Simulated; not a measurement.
**Molecular dynamics of C$_{2}$H$_{5}$GaSi (part 1 of 2)**

System: C$_{2}$H$_{5}$GaSi.
Method: UKS PBE/6-31G*.

The geometry comes from this level: PBE0-D4/def2-TZVP. Figures and captions count atoms from 1; the log counts them from 0 in places.

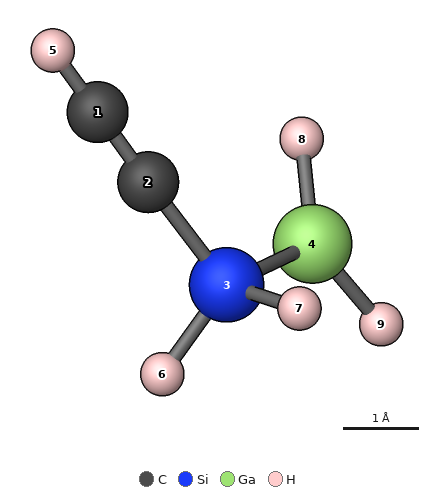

**Figure 1.** The input geometry (ball-and-stick view, seen at a tilt; atoms are numbered from 1 in the order of the input). Sticks mark near contacts.

Key numbers:

| quantity | value |
| --- | --- |
| outcome | finished |
| mean temperature over the second half | 274 K |
| trajectory | 30 steps, 60 fs |
| ensemble | nvt_nose_hoover |
| temperature in the input | 500 K |
| time step | 2 fs |
| potential energy (last step) | −62385.3843 eV |
| SCF solution under orbital rotations (last step) | stable |
| largest force (length of the vector) (last step) | 1.006 eV/Å |
| dipole moment (last step) | 0.84 D |
| hardware | 2 threads of Arm Neoverse V1, 23 GiB of memory available, shared host |
| wall time | 90 s (CPU time 2.9 min) |
| peak memory | 0.42 GiB |

So short a trajectory is not equilibrated. The mean temperature stays far from the 500 K of the thermostat over the second half: the run isn't equilibrated.

The input:
```yaml
crystal:
  periodic: [false, false, false]
  atoms:
    - {symbol: C, position_ang: [2.050341, -0.900741, -1.327514]}
    - {symbol: C, position_ang: [1.325903, -0.169645, -0.697306]}
    - {symbol: Si, position_ang: [0.171830, 0.873214, 0.257593]}
    - {symbol: Ga, position_ang: [-1.874865, -0.305075, 0.772353]}
    - {symbol: H, position_ang: [2.695793, -1.540735, -1.884245]}
    - {symbol: H, position_ang: [-0.113762, 2.101287, -0.535170]}
    - {symbol: H, position_ang: [0.854863, 1.299892, 1.510774]}
    - {symbol: H, position_ang: [-2.092346, -1.801676, 0.350264]}
    - {symbol: H, position_ang: [-3.017768, 0.443479, 1.553260]}
basis:
  gaussian: {orbitals: "6-31G*"}
magnetization: {spin_polarized: true, initial_magnetization: 0}
hamiltonian: {xc: {name: PBE}}
md: {timestep: 2 fs, n_steps: 30, ensemble: nvt_nose_hoover, temperature: 500, initial_velocities: maxwell_boltzmann, seed: 148}
```

Launch command:
```bash
dft run in.yaml --threads 2 --pin off --events-out ev --progress --plain --max-ram 4352MiB
```

What the program printed:
```
Functional definition: PBE
  name "PBE"
  cite "Perdew, Burke & Ernzerhof, Phys. Rev. Lett. 77, 3865 (1996) doi:10.1103/PhysRevLett.77.3865"
  parent pbe
  parameter kappa = 0.804
  parameter beta = 0.06672455060314922
  exchange = pbe_x(kappa = kappa, mu = beta*pi^2/3)
  correlation = pbe_c(beta = beta)
1144 factors; their error is unknown
mean field evaluation 1: about -62379.9130 eV, gradient 3.5e1 eV
mean field evaluation 2: about -62328.1629 eV, gradient 7.8e1 eV
mean field evaluation 4: about -62384.9246 eV, gradient 1.2e1 eV
mean field evaluation 8: about -62385.6937 eV, gradient 1.2e-1 eV
mean field evaluation 16: about -62385.6362 eV, gradient 2.2e-4 eV
mean field -62385.63619996 eV, -2292.6298438457 hartree, gradient 2.8e-5 eV, S^2 0.000000; 0 other end points of the search recorded, 0 dependent functions left out
the calculation of the forces begins
reference -62385.63625254 eV, -2292.6298457777 hartree; 31, 31 occupied and 63, 63 virtual orbitals, 1144 factors
md step     0: t =     0.00 fs  T =   500.0 K  F+E_penalty+E_count = -62385.63619996 eV  E_kin = 0.452410 eV  conserved = -62385.18378997 eV  (31 SCF iters)
these checks for a lower state are left out or cut short: starts, cluster_reference, orbital_swaps, neighbouring_geometries, increment
1144 factors; their error is unknown
mean field -62385.59877892 eV, -2292.6284686478 hartree, gradient 1.6e-5 eV, S^2 0.000000; 0 other end points of the search recorded, 0 dependent functions left out
the calculation of the forces begins
reference -62385.59883154 eV, -2292.6284705815 hartree; 31, 31 occupied and 63, 63 virtual orbitals, 1144 factors
md step     1: t =     2.00 fs  T =   463.1 K  F+E_penalty+E_count = -62385.59877892 eV  E_kin = 0.419038 eV  conserved = -62385.17974397 eV  (30 SCF iters)
[... from here on the SCF iterations and repeated set-up lines of each step are left out, up to the last step ...]
md step     2: t =     4.00 fs  T =   354.2 K  F+E_penalty+E_count = -62385.49429963 eV  E_kin = 0.320482 eV  conserved = -62385.17384847 eV  (31 SCF iters)
md step     3: t =     6.00 fs  T =   269.2 K  F+E_penalty+E_count = -62385.41583535 eV  E_kin = 0.243539 eV  conserved = -62385.17241230 eV  (32 SCF iters)
md step     4: t =     8.00 fs  T =   225.7 K  F+E_penalty+E_count = -62385.38215225 eV  E_kin = 0.204203 eV  conserved = -62385.17821341 eV  (32 SCF iters)
md step     5: t =    10.00 fs  T =   155.1 K  F+E_penalty+E_count = -62385.31714044 eV  E_kin = 0.140329 eV  conserved = -62385.17726340 eV  (32 SCF iters)
md step     6: t =    12.00 fs  T =    94.4 K  F+E_penalty+E_count = -62385.25215882 eV  E_kin = 0.085382 eV  conserved = -62385.16741361 eV  (32 SCF iters)
md step     7: t =    14.00 fs  T =   140.9 K  F+E_penalty+E_count = -62385.30345479 eV  E_kin = 0.127497 eV  conserved = -62385.17684212 eV  (32 SCF iters)
md step     8: t =    16.00 fs  T =   205.6 K  F+E_penalty+E_count = -62385.36301153 eV  E_kin = 0.186019 eV  conserved = -62385.17833222 eV  (31 SCF iters)
md step     9: t =    18.00 fs  T =   241.5 K  F+E_penalty+E_count = -62385.38981245 eV  E_kin = 0.218480 eV  conserved = -62385.17335472 eV  (32 SCF iters)
md step    10: t =    20.00 fs  T =   302.2 K  F+E_penalty+E_count = -62385.44493677 eV  E_kin = 0.273422 eV  conserved = -62385.17447145 eV  (31 SCF iters)
md step    11: t =    22.00 fs  T =   375.6 K  F+E_penalty+E_count = -62385.51473893 eV  E_kin = 0.339890 eV  conserved = -62385.17907041 eV  (32 SCF iters)
md step    12: t =    24.00 fs  T =   391.7 K  F+E_penalty+E_count = -62385.53115806 eV  E_kin = 0.354432 eV  conserved = -62385.18245603 eV  (32 SCF iters)
md step    13: t =    26.00 fs  T =   327.2 K  F+E_penalty+E_count = -62385.46272315 eV  E_kin = 0.296034 eV  conserved = -62385.17389889 eV  (31 SCF iters)
md step    14: t =    28.00 fs  T =   293.6 K  F+E_penalty+E_count = -62385.42920568 eV  E_kin = 0.265650 eV  conserved = -62385.17212583 eV  (30 SCF iters)
md step    15: t =    30.00 fs  T =   296.6 K  F+E_penalty+E_count = -62385.44226252 eV  E_kin = 0.268377 eV  conserved = -62385.18384320 eV  (31 SCF iters)
md step    16: t =    32.00 fs  T =   212.5 K  F+E_penalty+E_count = -62385.35630837 eV  E_kin = 0.192270 eV  conserved = -62385.17527433 eV  (31 SCF iters)
md step    17: t =    34.00 fs  T =   122.9 K  F+E_penalty+E_count = -62385.26815524 eV  E_kin = 0.111212 eV  conserved = -62385.16909281 eV  (32 SCF iters)
md step    18: t =    36.00 fs  T =   124.2 K  F+E_penalty+E_count = -62385.27106244 eV  E_kin = 0.112347 eV  conserved = -62385.17161266 eV  (32 SCF iters)
md step    19: t =    38.00 fs  T =   183.4 K  F+E_penalty+E_count = -62385.32941760 eV  E_kin = 0.165918 eV  conserved = -62385.17741826 eV  (33 SCF iters)
md step    20: t =    40.00 fs  T =   212.4 K  F+E_penalty+E_count = -62385.35606326 eV  E_kin = 0.192186 eV  conserved = -62385.17920780 eV  (32 SCF iters)
md step    21: t =    42.00 fs  T =   215.9 K  F+E_penalty+E_count = -62385.34641183 eV  E_kin = 0.195373 eV  conserved = -62385.16799630 eV  (32 SCF iters)
md step    22: t =    44.00 fs  T =   305.6 K  F+E_penalty+E_count = -62385.43470468 eV  E_kin = 0.276495 eV  conserved = -62385.17726714 eV  (31 SCF iters)
md step    23: t =    46.00 fs  T =   387.7 K  F+E_penalty+E_count = -62385.51095770 eV  E_kin = 0.350759 eV  conserved = -62385.18216210 eV  (32 SCF iters)
md step    24: t =    48.00 fs  T =   378.7 K  F+E_penalty+E_count = -62385.49185083 eV  E_kin = 0.342614 eV  conserved = -62385.17449928 eV  (32 SCF iters)
md step    25: t =    50.00 fs  T =   364.8 K  F+E_penalty+E_count = -62385.47376582 eV  E_kin = 0.330061 eV  conserved = -62385.17225450 eV  (31 SCF iters)
md step    26: t =    52.00 fs  T =   387.9 K  F+E_penalty+E_count = -62385.49546567 eV  E_kin = 0.350969 eV  conserved = -62385.17646817 eV  (30 SCF iters)
md step    27: t =    54.00 fs  T =   383.1 K  F+E_penalty+E_count = -62385.49266238 eV  E_kin = 0.346650 eV  conserved = -62385.18157558 eV  (30 SCF iters)
md step    28: t =    56.00 fs  T =   293.7 K  F+E_penalty+E_count = -62385.40052815 eV  E_kin = 0.265767 eV  conserved = -62385.17355797 eV  (31 SCF iters)
md step    29: t =    58.00 fs  T =   236.8 K  F+E_penalty+E_count = -62385.33984282 eV  E_kin = 0.214266 eV  conserved = -62385.16700112 eV  (32 SCF iters)
these checks for a lower state are left out or cut short: starts, cluster_reference, orbital_swaps, neighbouring_geometries, increment
1144 factors; their error is unknown
mean field -62385.38428400 eV, -2292.6205861049 hartree, gradient 2.1e-5 eV, S^2 0.000000; 0 other end points of the search recorded, 0 dependent functions left out
the calculation of the forces begins
reference -62385.38433670 eV, -2292.6205880414 hartree; 31, 31 occupied and 63, 63 virtual orbitals, 1144 factors
1144 factors; their error is unknown
mean field evaluation 256: about -62384.7151 eV, gradient 1.2e1 eV
mean field -62385.38428400 eV, -2292.6205861049 hartree, gradient 2.1e-5 eV, S^2 0.000000; 1 other end points of the search recorded, 0 dependent functions left out
the calculation of the forces begins
reference -62385.38433670 eV, -2292.6205880414 hartree; 31, 31 occupied and 63, 63 virtual orbitals, 1144 factors
md step    30: t =    60.00 fs  T =   273.4 K  F+E_penalty+E_count = -62385.38428400 eV  E_kin = 0.247407 eV  conserved = -62385.18093982 eV  (32 SCF iters)
```

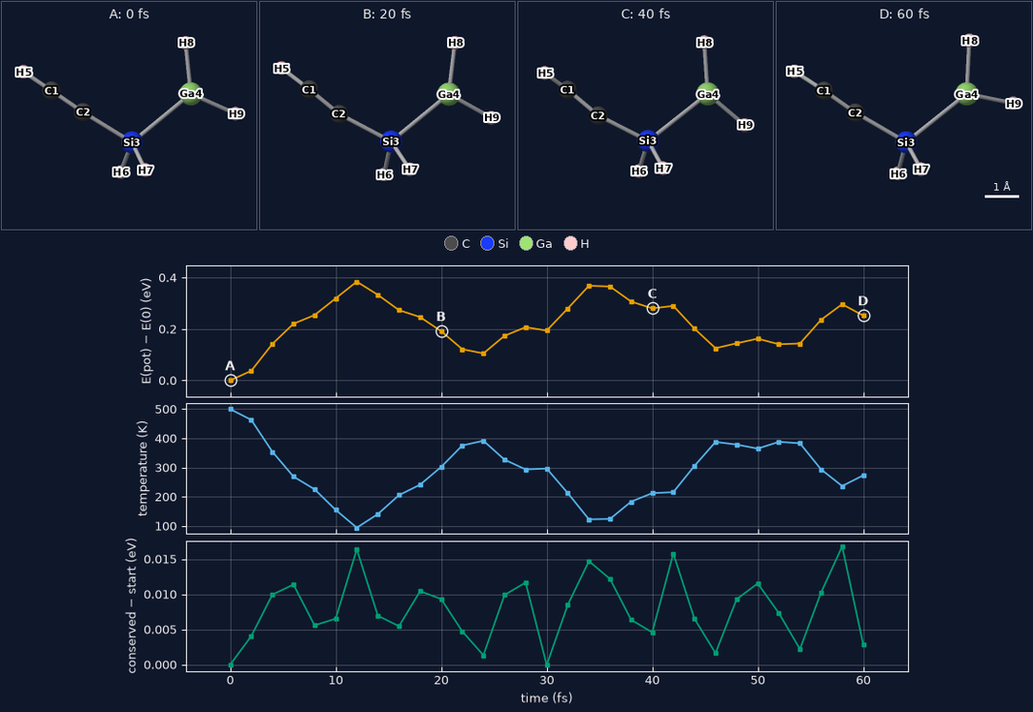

**Figure 2.** Frames of the molecular dynamics (ball-and-stick, seen at a tilt) above the curves, on which the letters mark them. The trajectory kept here has 31 frames over 60 fs. The temperature starts at 500 K, ranges from 94 to 500 K and averages 274 K over the second half. The potential energy ends 0.252 eV above its first value. The conserved quantity stays within 0.017 eV. After an unweighted best fit of the last frame on the first, the root-mean-square displacement is 0.17 Å, and H9 has moved furthest (0.30 Å).

```
Total energy: -62385.38433670 eV, -2292.6205880414 hartree
Atom 0 at     2.142725    -0.917388    -1.331766 Å, force    -0.087754    -0.097509    -0.967391 eV/Å
Atom 1 at     1.385070    -0.154044    -0.744550 Å, force    -0.580651     0.445502     0.690241 eV/Å
Atom 2 at     0.192841     0.868669     0.248265 Å, force     0.051775    -0.928457    -0.066910 eV/Å
Atom 3 at    -1.901547    -0.299517     0.786276 Å, force    -0.336384    -0.895038    -0.126048 eV/Å
Atom 4 at     2.599584    -1.461978    -2.152312 Å, force     0.185045    -0.027733     0.515590 eV/Å
Atom 5 at    -0.112283     2.125227    -0.442673 Å, force    -0.119589     0.494206    -0.455082 eV/Å
Atom 6 at     0.825800     1.279884     1.519387 Å, force     0.218602     0.035086     0.416070 eV/Å
Atom 7 at    -2.266274    -1.887000     0.555419 Å, force     0.547319     0.410816    -0.104413 eV/Å
Atom 8 at    -3.265681     0.200758     1.425509 Å, force     0.121638     0.563126     0.097944 eV/Å
Dipole moment:     0.111920     0.070237    -0.114458 e Å
```

Trajectory as extended XYZ (Å, eV, eV/Å), 31 frames, from step=0 to step=30:
```
9
Properties=species:S:1:pos:R:3:forces:R:3 step=0 time_fs=0.0 energy=-62385.63620 temperature=500.0
C     2.0503   -0.9007   -1.3275    0.9826  -1.0031  -0.8594
C     1.3259   -0.1696   -0.6973   -1.0972   1.1197   0.9593
Si    0.1718    0.8732    0.2576   -0.0284  -0.2219  -0.0743
Ga   -1.8749   -0.3051    0.7724    0.0889   0.0868  -0.0064
H     2.6958   -1.5407   -1.8842    0.2362  -0.2238  -0.1996
H    -0.1138    2.1013   -0.5352   -0.0786   0.2378  -0.1044
H     0.8549    1.2999    1.5108    0.0820   0.1040   0.2367
H    -2.0923   -1.8017    0.3503   -0.0328  -0.1815  -0.0492
H    -3.0178    0.4435    1.5533   -0.1528   0.0820   0.0974
9
Properties=species:S:1:pos:R:3:forces:R:3 step=1 time_fs=2.0 energy=-62385.59878 temperature=463.1
C     2.0586   -0.9091   -1.3200    0.7354  -0.8140  -0.8851
C     1.3325   -0.1619   -0.7031   -0.9727   0.9471   0.8717
Si    0.1650    0.8712    0.2603    0.2140   0.6061  -0.2951
Ga   -1.8719   -0.3037    0.7717   -0.1482  -0.3181  -0.0607
H     2.6459   -1.5375   -1.9571    0.2053  -0.1490  -0.0205
H    -0.1467    2.1459   -0.5822    0.1595  -0.6202   0.5368
H     0.8661    1.2742    1.5506   -0.2040   0.0364  -0.2584
H    -2.1909   -1.8187    0.3922    0.1647   0.0747  -0.0449
H    -3.0420    0.4055    1.5399   -0.1539   0.2370   0.1561
9
Properties=species:S:1:pos:R:3:forces:R:3 step=2 time_fs=4.0 energy=-62385.49430 temperature=354.2
C     2.0693   -0.9200   -1.3153    0.1301  -0.2687  -0.7190
C     1.3359   -0.1512   -0.7062   -0.2172   0.1138   0.2556
Si    0.1585    0.8699    0.2626    0.3977   0.9452  -0.3152
Ga   -1.8690   -0.3024    0.7711   -0.5153  -0.6342  -0.0217
H     2.6038   -1.5399   -2.0307   -0.0268   0.1661   0.4415
H    -0.1736    2.1668   -0.6086    0.2759  -0.9651   0.8286
H     0.8695    1.2499    1.5806   -0.3774   0.0222  -0.5507
H    -2.2831   -1.8329    0.4323    0.3695   0.3146  -0.0497
H    -3.0722    0.3765    1.5326   -0.0365   0.3061   0.1306
9
Properties=species:S:1:pos:R:3:forces:R:3 step=3 time_fs=6.0 energy=-62385.41583 temperature=269.2
C     2.0803   -0.9318   -1.3130   -0.8000   0.6534  -0.2217
C     1.3387   -0.1400   -0.7084    0.6530  -0.8678  -0.4462
Si    0.1526    0.8700    0.2645    0.5046   0.7806  -0.2886
Ga   -1.8663   -0.3016    0.7704   -0.9156  -0.7752   0.0961
H     2.5607   -1.5360   -2.0875   -0.0211   0.2295   0.6424
H    -0.1899    2.1508   -0.6034    0.2688  -0.8366   0.7837
H     0.8584    1.2265    1.5895   -0.3796   0.0766  -0.5360
H    -2.3612   -1.8350    0.4706    0.5314   0.4255  -0.0796
H    -3.1037    0.3593    1.5302    0.1587   0.3141   0.0499
9
Properties=species:S:1:pos:R:3:forces:R:3 step=4 time_fs=8.0 energy=-62385.38215 temperature=225.7
C     2.0888   -0.9416   -1.3113   -1.5699   1.4930   0.3744
C     1.3435   -0.1317   -0.7120    1.1074  -1.4323  -0.7906
Si    0.1473    0.8712    0.2659    0.5985   0.0480  -0.2379
Ga   -1.8642   -0.3011    0.7697   -1.2205  -0.7429   0.2334
H     2.5168   -1.5233   -2.1196    0.2155  -0.0148   0.4200
H    -0.1960    2.1027   -0.5681    0.1209  -0.2107   0.3800
H     0.8328    1.2060    1.5778   -0.2109   0.1850  -0.2163
H    -2.4190   -1.8209    0.5058    0.6142   0.3709  -0.1304
H    -3.1292    0.3541    1.5298    0.3447   0.3039  -0.0326
9
Properties=species:S:1:pos:R:3:forces:R:3 step=5 time_fs=10.0 energy=-62385.31714 temperature=155.1
C     2.0923   -0.9465   -1.3085   -1.6573   1.6319   0.4825
C     1.3519   -0.1279   -0.7182    0.8652  -1.2470  -0.5496
Si    0.1428    0.8724    0.2671    0.7626  -1.1884  -0.1159
Ga   -1.8628   -0.3011    0.7692   -1.3429  -0.5573   0.3424
H     2.4811   -1.5111   -2.1357    0.4163  -0.2513   0.1614
H    -0.1974    2.0465   -0.5183   -0.1639   0.8491  -0.3378
H     0.7992    1.1926    1.5579    0.0644   0.3084   0.2889
H    -2.4532   -1.7925    0.5361    0.5999   0.1531  -0.1921
H    -3.1415    0.3605    1.5281    0.4558   0.3016  -0.0798
9
Properties=species:S:1:pos:R:3:forces:R:3 step=6 time_fs=12.0 energy=-62385.25216 temperature=94.4
C     2.0904   -0.9462   -1.3041   -0.9067   0.7870  -0.2882
C     1.3631   -0.1282   -0.7262   -0.0306  -0.3127   0.2313
Si    0.1394    0.8720    0.2681    0.9218  -2.0322  -0.1258
Ga   -1.8621   -0.3013    0.7689   -1.2650  -0.2504   0.4012
H     2.4614   -1.5086   -2.1456    0.4026  -0.2052   0.2895
H    -0.2050    2.0228   -0.4813   -0.3531   1.5227  -0.8082
H     0.7679    1.1910    1.5490    0.2698   0.3689   0.6346
H    -2.4645   -1.7583    0.5590    0.4925  -0.1895  -0.2531
H    -3.1364    0.3785    1.5234    0.4689   0.3115  -0.0813
9
Properties=species:S:1:pos:R:3:forces:R:3 step=7 time_fs=14.0 energy=-62385.30346 temperature=140.9
C     2.0856   -0.9433   -1.3006    0.1186  -0.3983  -1.2867
C     1.3742   -0.1294   -0.7334   -1.1139   0.8905   1.1613
Si    0.1373    0.8687    0.2689    0.8961  -1.4445  -0.4608
Ga   -1.8621   -0.3017    0.7689   -1.0482   0.0763   0.4021
H     2.4570   -1.5139   -2.1444    0.3292  -0.0873   0.4932
H    -0.2263    2.0574   -0.4753   -0.1541   0.8843  -0.4443
H     0.7470    1.2035    1.5644    0.2412   0.2948   0.4750
H    -2.4570   -1.7312    0.5722    0.3389  -0.5398  -0.2952
H    -3.1133    0.4085    1.5155    0.3921   0.3240  -0.0443
9
Properties=species:S:1:pos:R:3:forces:R:3 step=8 time_fs=16.0 energy=-62385.36301 temperature=205.6
C     2.0812   -0.9417   -1.3013    0.5332  -0.8360  -1.4961
C     1.3817   -0.1278   -0.7369   -1.6277   1.5059   1.6102
Si    0.1364    0.8635    0.2691    0.8005  -0.2173  -0.6416
Ga   -1.8626   -0.3021    0.7690   -0.8177   0.2344   0.3434
H     2.4653   -1.5225   -2.1243    0.3832  -0.1874   0.3274
H    -0.2534    2.1260   -0.4863    0.1934  -0.2438   0.1821
H     0.7353    1.2273    1.5980    0.0540   0.1158  -0.0461
H    -2.4364   -1.7249    0.5742    0.2273  -0.6929  -0.2922
H    -3.0751    0.4509    1.5059    0.2539   0.3211   0.0130
```
